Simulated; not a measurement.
# Mo: thermal expansion from first principles

Mo, cubic, space group Im3̄m (No. 229), with a = 3.112 Å. Computed with LDA phonons from the program in the quasi-harmonic approximation.

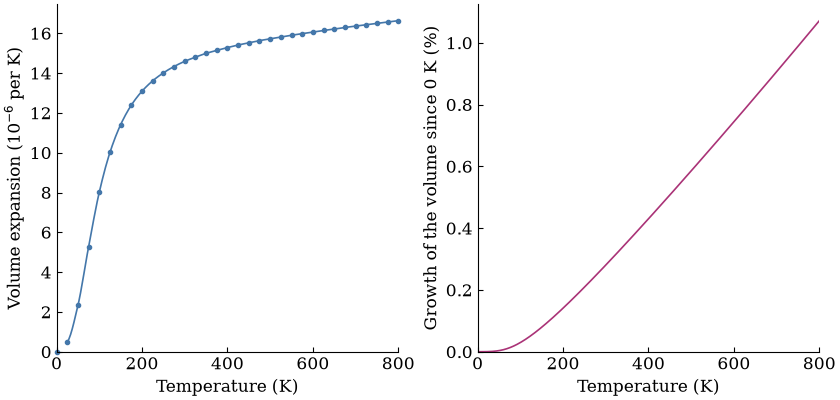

At 300 K the volume grows by 14.6 × 10⁻⁶ per kelvin, which is 4.9 × 10⁻⁶ for a length. From 0 to 800 K the volume grows by 1.07 % in all. These are quasi-harmonic values: phonons at several volumes, no other anharmonic effects.

Measured cost: 74 s on 8 threads of Arm Neoverse V1, shared host (DFPT phonons, LDA, Mo, 1 atom, k-mesh 20×20×20, cutoff 420 eV, q-mesh 4×4×4).
